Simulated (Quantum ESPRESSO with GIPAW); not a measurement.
# LiSiNO: ²⁹Si shift tensor and powder pattern

LiSiNO in the orthorhombic space group Pca2₁. The magnetic shielding tensors come from a GIPAW calculation (PBEsol, Quantum ESPRESSO), after the atoms had been relaxed in the given cell. Shifts (zero: tetramethylsilane) follow from the shieldings by a line fitted to 5 measured values of other solids, which scatter about it by 4.5 ppm. The plot shows what the Si site would give in a powder that doesn't spin, from the shielding tensor alone; couplings to other nuclei are left out, and 2.1 ppm of broadening is added. The tensor is scaled by the slope of the line, as the shift is.

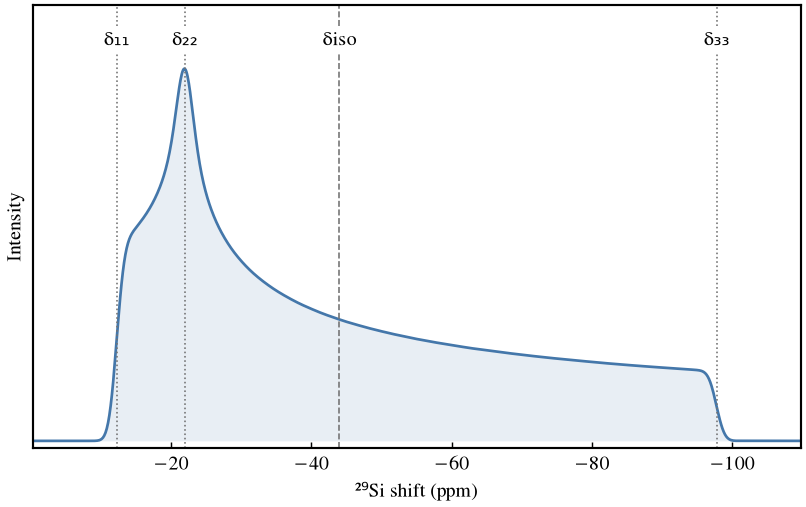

Each Si atom has one O and three N at 1.61 to 1.76 Å. The pattern's two ends give δ₁₁ = −12.2 ppm and δ₃₃ = −97.8 ppm, its peak δ₂₂ = −21.9 ppm. The span is 85.6 ppm and the skew 0.77; the mean of the three, −44.0 ppm, is where the line stands under fast magic-angle spinning.

Measured cost of this study's runs, whether or not they are used above (PBEsol, LiSiNO, 16 atoms, k-mesh 3×3×3, cutoff 55 Ry), all on 4 MPI ranks of Arm Neoverse V1, shared host:

| program | run | wall time |
| --- | --- | --- |
| Quantum ESPRESSO's pw.x | SCF | 70 s |
| Quantum ESPRESSO's gipaw.x | NMR shieldings | 9.2 min |

Each time is that of one step. Some steps read the files of earlier runs, which need not all be listed here.

[This study's Quantum ESPRESSO runs used a patched development version (8.0dev).]
